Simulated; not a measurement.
# Relaxation around an Al interstitial in AlBO₃

An Al interstitial in AlBO₃, a crystal with space group R3̄c: neutral, in a supercell of 81 atoms whose total spin moment was set to 1 μB. The atoms were relaxed with PBEsol.

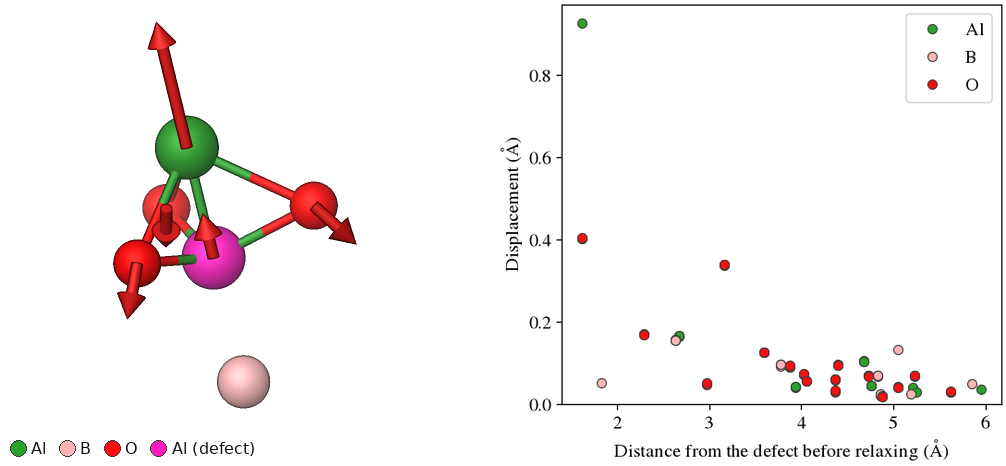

Left: the surroundings of the defect before relaxing, with arrows 2 times as long as the displacements. Right: how far each other atom moves.

The nearest neighbours of the Al atom are one Al and three O. Their distance from it grows from 1.62 to 1.90 Å on average. They don't all do so alike: afterwards they lie between 1.79 and 2.21 Å away. One B from farther out comes as near as that, 2.10 Å away. Al itself leaves the site's centre by 0.33 Å. The largest displacement of another atom is 0.93 Å; beyond 4.5 Å, half the shortest distance between a defect and its periodic image, no atom moves by more than 0.14 Å.

Run time: 4.2 min on 4 threads of Arm Neoverse V1, shared host (relaxation of atoms, PBEsol, spin-polarised, Al17B16O48, 81 atoms, k-mesh 1×1×1, cutoff 420 eV).
